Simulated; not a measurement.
**The cluster Li₃N₂−: one molecule under many settings**

Aim: run the cluster Li₃N₂− under a spread of inputs, and see what each costs and gives.

Method: the settings change from run to run; program: unnamed code, Gaussian basis.

1 further run of the same task is left out (set aside as unsound or not needed). Runs told in other sessions of the task aren't counted.

### Step 1. The relaxed structure

The geometry comes from an earlier relaxation with B3LYP-D4 in a triple-zeta def2 set; it is a stationary point.

5 atoms, charge -1, spin multiplicity 1.

Atoms are counted from 1 here; the program's logs count them from 0.

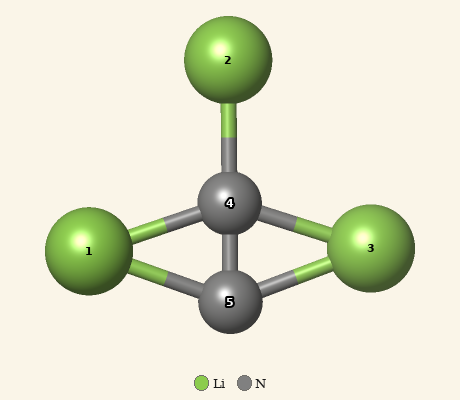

The geometry (lithium green, nitrogen grey); atoms are numbered from 1 in the order of the file.

### Step 2. B97M-V/def2-TZVP

Options: unrestricted orbitals, relativity set to scalar.

The input, in.yaml:

```yaml
crystal:
  periodic: [false, false, false]
  atoms:
    - {symbol: Li, position_ang: [0.148436, 1.782307, -0.426585]}
    - {symbol: Li, position_ang: [1.780164, -0.532720, 0.471181]}
    - {symbol: Li, position_ang: [-1.007463, -1.525445, 0.198057]}
    - {symbol: N, position_ang: [0.112179, -0.033721, 0.029870]}
    - {symbol: N, position_ang: [-1.033295, 0.309580, -0.272533]}
basis:
  gaussian: {orbitals: def2-TZVP}
total_charge: -1
magnetization: {spin_polarized: true, initial_magnetization: 0}
hamiltonian: {xc: {name: B97M-V}, pseudopotentials: {relativity: scalar}}
scf: {omitted_lower_state_checks: [starts]}
```

Launch:

```bash
> dft run in.yaml --threads 4 --pin off --events-out ev --progress --plain --max-ram 3916MiB
```

The log of the run, cut to the lines that bear on the results:

```text
Functional definition: B97M-V
  name "B97M-V"
  cite "Mardirossian & Head-Gordon, J. Chem. Phys. 142, 074111 (2015) doi:10.1063/1.4907719"
  cite "Becke, J. Chem. Phys. 107, 8554 (1997) doi:10.1063/1.475007"
  cite "Vydrov & Van Voorhis, J. Chem. Phys. 133, 244103 (2010) doi:10.1063/1.3521275"
  # Of w^i u^j: cxij and so on, Table III.
[...]
  gx(w, u) = cx00 + cx01*u + cx02*u^2 + (cx10 + cx11*u)*w
  gss(w, u) = css00 + css02*u^2 + css10*w + (css32*w^3 + css42*w^4)*u^2
  gos(w, u) = cos00 + cos01*u + cos03*u^3 + cos10*w + cos32*w^3*u^2
[...]
      + integral(e_c_pw_mod_opposite_spin*gos(b97_w_opposite, b97_u_opposite)) + vv10(b, c)
[...]
697 factors; their error is unknown
[...]
mean field -3598.04912884 eV, -132.2258666397 hartree, gradient 1.2e-5 eV, S^2 0.307972; 1 other end points of the search recorded, 0 dependent functions left out
reference -3598.04918108 eV, -132.2258685593 hartree; 12, 12 occupied and 92, 92 virtual orbitals, 697 factors
Total energy: -3598.04918108 eV, -132.2258685593 hartree
Relativity: scalar
Checks for a lower state left out: starts
```

It took 15 s on 4 threads of Arm Neoverse V2, shared host.

⟨S²⟩ 0.308. The spin excess of 0.31 shows a contaminated determinant.

### Step 3. B97M-V/aug-cc-pVDZ

Set apart from the defaults: charge -2, multiplicity 2, coordinates scaled by 1.25, density fitting with def2-universal-jkfit, a point charge of 2.00 e beside it.

The input, in.yaml:

```yaml
crystal:
  periodic: [false, false, false]
  atoms:
    - {symbol: Li, position_ang: [0.185544, 2.227883, -0.533231]}
    - {symbol: Li, position_ang: [2.225205, -0.665900, 0.588976]}
    - {symbol: Li, position_ang: [-1.259329, -1.906806, 0.247572]}
    - {symbol: N, position_ang: [0.140223, -0.042152, 0.037337]}
    - {symbol: N, position_ang: [-1.291619, 0.386975, -0.340666]}
basis:
  gaussian: {orbitals: aug-cc-pVDZ, fitting: {mean_field: def2-universal-jkfit}, point_charges: [{charge: 2.00, position_ang: [6.431, -1.000, -0.837]}]}
total_charge: -2
magnetization: {spin_polarized: true, initial_magnetization: 1}
hamiltonian: {xc: {name: B97M-V}}
output: {forces: true}
```

Same command.

The log of the run, cut to the lines that bear on the results:

```text
Functional definition: B97M-V
  name "B97M-V"
  cite "Mardirossian & Head-Gordon, J. Chem. Phys. 142, 074111 (2015) doi:10.1063/1.4907719"
  cite "Becke, J. Chem. Phys. 107, 8554 (1997) doi:10.1063/1.475007"
  cite "Vydrov & Van Voorhis, J. Chem. Phys. 133, 244103 (2010) doi:10.1063/1.3521275"
  # Of w^i u^j: cxij and so on, Table III.
[...]
  gx(w, u) = cx00 + cx01*u + cx02*u^2 + (cx10 + cx11*u)*w
  gss(w, u) = css00 + css02*u^2 + css10*w + (css32*w^3 + css42*w^4)*u^2
  gos(w, u) = cos00 + cos01*u + cos03*u^3 + cos10*w + cos32*w^3*u^2
[...]
      + integral(e_c_pw_mod_opposite_spin*gos(b97_w_opposite, b97_u_opposite)) + vv10(b, c)
307 factors; integrals over basis functions are off by at most 4.9e-1 eV
[...]
mean field -3610.86857793 eV, -132.6969727041 hartree, gradient 8.3e-6 eV, S^2 1.253725; 19 other end points of the search recorded, 0 dependent functions left out
[...]
reference -3610.86863738 eV, -132.6969748889 hartree; 13, 12 occupied and 102, 103 virtual orbitals, 307 factors
Total energy: -3610.86863738 eV, -132.6969748889 hartree
Atom 0 at     0.185544     2.227883    -0.533231 Å, force    -0.134767    -1.844116     0.402193 eV/Å
Atom 1 at     2.225205    -0.665900     0.588976 Å, force     1.182853    -0.481048    -2.623044 eV/Å
Atom 2 at    -1.259329    -1.906806     0.247572 Å, force     0.907603     2.070914     0.251469 eV/Å
Atom 3 at     0.140223    -0.042152     0.037337 Å, force    -5.847546     1.675395    -1.319541 eV/Å
Atom 4 at    -1.291619     0.386975    -0.340666 Å, force     6.927520    -2.080824     1.803972 eV/Å
Dipole moment:   -14.197313     1.860889     0.767841 e Å
```

It took 1.7 min on 4 threads of Arm Neoverse V2, shared host.

Largest force 7.455 eV/Å, ⟨S²⟩ 1.254. The spin excess of 0.50 shows a contaminated determinant.

### Step 4. PBE0/x2c-TZVPPall

Options: charge -2, multiplicity 2, D3(BJ) dispersion.

The input, in.yaml:

```yaml
crystal:
  periodic: [false, false, false]
  atoms:
    - {symbol: Li, position_ang: [0.148436, 1.782307, -0.426585]}
    - {symbol: Li, position_ang: [1.780164, -0.532720, 0.471181]}
    - {symbol: Li, position_ang: [-1.007463, -1.525445, 0.198057]}
    - {symbol: N, position_ang: [0.112179, -0.033721, 0.029870]}
    - {symbol: N, position_ang: [-1.033295, 0.309580, -0.272533]}
basis:
  gaussian: {orbitals: x2c-TZVPPall}
total_charge: -2
magnetization: {spin_polarized: true, initial_magnetization: 1}
hamiltonian: {xc: {name: PBE0}, dispersion: d3bj}
output: {forces: true}
```

Same command.

The log of the run, cut to the lines that bear on the results:

```text
Functional definition: PBE0
  name "PBE0"
  cite "Adamo & Barone, J. Chem. Phys. 110, 6158 (1999) doi:10.1063/1.478522"
  cite "Perdew, Burke & Ernzerhof, Phys. Rev. Lett. 77, 3865 (1996) doi:10.1103/PhysRevLett.77.3865"
  parent pbe
[...]
745 factors; their error is unknown
[...]
mean field -3589.08599642 eV, -131.8964775987 hartree, gradient 9.2e-6 eV, S^2 1.645562; 13 other end points of the search recorded, 0 dependent functions left out
[...]
reference -3589.08601934 eV, -131.8964784410 hartree; 13, 12 occupied and 106, 107 virtual orbitals, 745 factors
Total energy: -3589.18316526 eV, -131.9000484876 hartree
Relativity: scalar
Atom 0 at     0.148436     1.782307    -0.426585 Å, force     0.012339     0.378431    -0.093499 eV/Å
Atom 1 at     1.780164    -0.532720     0.471181 Å, force     0.198093    -0.059630     0.052152 eV/Å
Atom 2 at    -1.007463    -1.525445     0.198057 Å, force    -0.229922    -0.313428     0.037060 eV/Å
Atom 3 at     0.112179    -0.033721     0.029870 Å, force    -0.366102     0.111373    -0.096624 eV/Å
Atom 4 at    -1.033295     0.309580    -0.272533 Å, force     0.385592    -0.116745     0.100911 eV/Å
Dipole moment:    -1.111396     0.332967    -0.292794 e Å
```

It took 11 s on 4 threads of Arm Neoverse V2, shared host.

Largest force 0.415 eV/Å, ⟨S²⟩ 1.646. The spin excess of 0.90 shows a contaminated determinant.

### Step 5. r2SCAN/def2-mTZVP

Set apart from the defaults: atoms shaken by 0.03 Å, D3(BJ) dispersion, high accuracy.

The input, in.yaml:

```yaml
crystal:
  periodic: [false, false, false]
  atoms:
    - {symbol: Li, position_ang: [0.103598, 1.775904, -0.465995]}
    - {symbol: Li, position_ang: [1.801506, -0.508677, 0.452949]}
    - {symbol: Li, position_ang: [-1.001923, -1.514924, 0.202684]}
    - {symbol: N, position_ang: [0.070746, -0.045486, 0.012633]}
    - {symbol: N, position_ang: [-1.052638, 0.261786, -0.253564]}
basis:
  gaussian: {orbitals: def2-mTZVP}
total_charge: -1
hamiltonian: {xc: {name: r2SCAN}, dispersion: d3bj}
accuracy: high
scf: {omitted_lower_state_checks: [starts]}
output: {forces: true}
```

Launched as before.

The log of the run, cut to the lines that bear on the results:

```text
Warning: the engine holds no damping parameters fitted to this dispersion correction and functional, so the run takes those fitted to r2scan beside the three-body term, which d3bj leaves out (hamiltonian.dispersion, under Limitations)
Functional definition: r2SCAN
  name "r2SCAN"
  cite "Furness, Kaplan, Ning, Perdew & Sun, J. Phys. Chem. Lett. 11, 8208 (2020) doi:10.1021/acs.jpclett.0c02405"
  cite "Furness, Kaplan, Ning, Perdew & Sun, J. Phys. Chem. Lett. 11, 9248 (2020) doi:10.1021/acs.jpclett.0c03077"
  parent r2scan
[...]
1278 factors; integrals over basis functions are off by at most 3.5e-9 eV
[...]
mean field -3592.02038993 eV, -132.0043145709 hartree, gradient 2.1e-8 eV, S^2 0.000000; 0 other end points of the search recorded, 0 dependent functions left out
[...]
reference -3592.02039054 eV, -132.0043145936 hartree; 12, 12 occupied and 50, 50 virtual orbitals, 1278 factors
Total energy: -3592.04690201 eV, -132.0052888718 hartree
Atom 0 at     0.103598     1.775904    -0.465995 Å, force     0.031032     0.060792     0.000606 eV/Å
Atom 1 at     1.801506    -0.508677     0.452949 Å, force    -0.136809     0.039021    -0.047231 eV/Å
Atom 2 at    -1.001923    -1.514924     0.202684 Å, force    -0.144162    -0.630528     0.146665 eV/Å
Atom 3 at     0.070746    -0.045486     0.012633 Å, force     3.207973    -0.647043     0.722455 eV/Å
Atom 4 at    -1.052638     0.261786    -0.253564 Å, force    -2.958033     1.177758    -0.822495 eV/Å
Dipole moment:    -1.374647     0.249558    -0.313519 e Å
Checks for a lower state left out: starts
```

Wall time 3.1 s (4 threads of Arm Neoverse V2, shared host).

Largest force 3.351 eV/Å.

### Step 6. The runs in one table

```tsv
level	charge	multiplicity	geometry	functions	energy (eV)	time
B97M-V/def2-TZVP	-1	1	relaxed	104	-3598.049	15 s
B97M-V/aug-cc-pVDZ	-2	2	scaled, point charge	115	-3610.869	1.7 min
PBE0/x2c-TZVPPall	-2	2	relaxed	119	-3589.183	11 s
r2SCAN/def2-mTZVP	-1	1	shaken	62	-3592.047	3.1 s
```

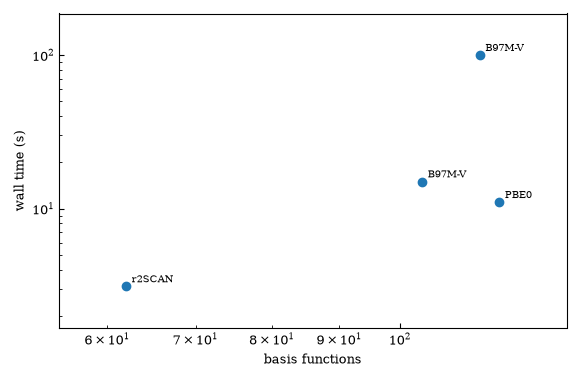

Wall time against the number of basis functions (shared host).

### Step 7. Results

| quantity | value |
| --- | --- |
| runs | 4 |
| quickest | r2SCAN/def2-mTZVP, 3.1 s |
| slowest | B97M-V/aug-cc-pVDZ, 1.7 min |

What this shows: The runs differ in state or geometry as well as level, so their energies can't be set against each other. Run time spans a factor of 32, from r2SCAN/def2-mTZVP to B97M-V/aug-cc-pVDZ. The jobs differ in tasks and options as well as level.

A small anion of this charge may not be bound in the gas phase; the finite basis can hold electrons that would leave.
